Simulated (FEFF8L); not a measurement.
# CeNi₂As₂: extended fine structure at the Ni K edge at several temperatures

CeNi₂As₂, tetragonal, space group I4/mmm (No. 139); a = 4.014 Å and c = 10.093 Å. The EXAFS of the Ni atoms was computed with FEFF from the structure: scattering paths within 5.5 Å, amplitude factor 1. Left: the oscillations, weighted by k². Right: the size of their Fourier transform over k from 3 to 14.5 1/Å. The nearest neighbours are four As at 2.33 Å, four Ni at 2.84 Å, four Ce at 3.22 Å and four Ni at 4.01 Å.

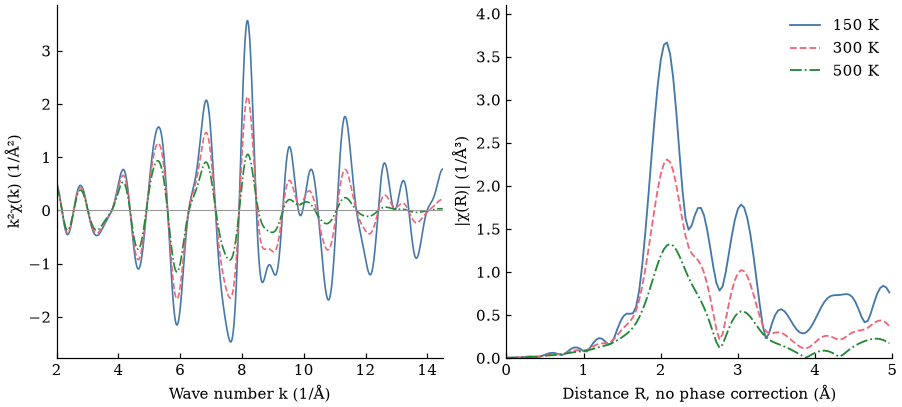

From 150 to 500 K the oscillations between 8 and 12 1/Å shrink to 26 % of their size, and the transform's peak at 2.07 Å, the highest at 150 K, to 36 %. The thermal motion of the atoms smears the distances, which damps the signal more the larger k is. Its size comes from a correlated Debye model with an assumed Debye temperature of 310 K, not from measured or computed vibrations. As all pairs share one Debye temperature, stiff bonds come out too soft and soft ones too stiff. The atoms keep the same mean places at all temperatures: expansion and changes of structure are left out. The cell comes from a calculation, not from diffraction.

Measured cost of the runs behind these results (FEFF8L, CeNi2As2, core hole full), all on 1 thread of Arm Neoverse V1, shared host:

| run | runs | wall time |
| --- | --- | --- |
| EXAFS paths | 1 | 12 s |
| EXAFS from stored paths | 2 | 0.06 to 0.11 s each |

Each time is that of one step. Some steps read the files of earlier runs, which need not all be listed here.
